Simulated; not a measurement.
C2H4FMg (charge +1): single-point calculation

System: C2H4FMg, charge +1, SMILES [CH3][Mg][CH+]F.
Method: RKS r2SCAN-D4/def2-TZVPP.

The geometry is a minimum found at another level. The geometry comes from this level: PBE0-D4/def2-TZVP.

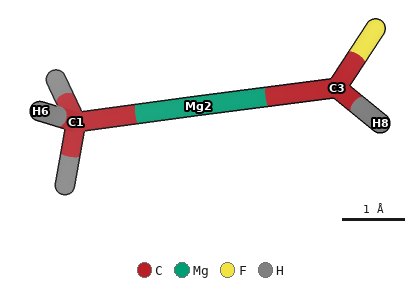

Fig. 1: The input geometry (stick view, seen at a tilt; atoms are numbered from 1 in the order of the input). Sticks mark near contacts. Bond lengths as drawn: C–F 1.26 Å, C–H 1.09 to 1.11 Å and C–Mg 2.05 to 2.31 Å.

Input:
```yaml
crystal:
  periodic: [false, false, false]
  atoms:
    - {symbol: C, position_ang: [-0.810820, 1.608266, -0.671786]}
    - {symbol: Mg, position_ang: [0.028537, -0.115690, 0.044527]}
    - {symbol: C, position_ang: [0.960774, -2.072963, 0.856119]}
    - {symbol: F, position_ang: [2.207908, -2.155537, 1.030163]}
    - {symbol: H, position_ang: [-1.447226, 1.388089, -1.531127]}
    - {symbol: H, position_ang: [-1.417598, 2.081332, 0.102802]}
    - {symbol: H, position_ang: [-0.030313, 2.305693, -0.981856]}
    - {symbol: H, position_ang: [0.508738, -3.039190, 1.151157]}
basis:
  gaussian: {orbitals: def2-TZVPP}
total_charge: 1
hamiltonian: {xc: r2scan, dispersion: d4}
```

Command:
```bash
dft run in.yaml --threads 2 --pin off --events-out ev --progress --plain --max-ram 4352MiB
```

The program's output:
```
Functional definition: r2SCAN
  name "r2SCAN"
  cite "Furness, Kaplan, Ning, Perdew & Sun, J. Phys. Chem. Lett. 11, 8208 (2020) doi:10.1021/acs.jpclett.0c02405"
  cite "Furness, Kaplan, Ning, Perdew & Sun, J. Phys. Chem. Lett. 11, 9248 (2020) doi:10.1021/acs.jpclett.0c03077"
  parent r2scan
  parameter k0 = 0.174
  parameter k1 = 0.065
  parameter a1 = 4.9479
  exchange = r2scan_x(k0 = k0, k1 = k1, a1 = a1)
  correlation = r2scan_c
1040 factors; their error is unknown
mean field evaluation 1: about -10271.3058 eV, gradient 9.3e1 eV
mean field evaluation 2: about -10177.3122 eV, gradient 1.5e2 eV
mean field evaluation 4: about -10288.9419 eV, gradient 1.1e1 eV
mean field evaluation 8: about -10289.3831 eV, gradient 8.6e-1 eV
mean field evaluation 16: about -10289.3682 eV, gradient 1.8e-2 eV
mean field evaluation 32: about -10289.3682 eV, gradient 9.8e-5 eV
mean field -10289.36817916 eV, -378.1273061997 hartree, gradient 3.6e-7 eV, S^2 0.000000; 3 other end points of the search recorded, 0 dependent functions left out
reference -10289.36819569 eV, -378.1273068075 hartree; 18, 18 occupied and 163, 163 virtual orbitals, 1040 factors
Total energy: -10289.38625868 eV, -378.1279706101 hartree
```

Results in brief:

- outcome: converged
- total energy: −10289.3863 eV
- mean-field energy: −10289.3682 eV
- dispersion energy: −0.0181 eV
- SCF solution under orbital rotations: stable
- hardware: 2 threads of Arm Neoverse V2, 23 GiB of memory available, shared host
- wall time: 12 s (CPU time 21 s)
- peak memory: 0.33 GiB
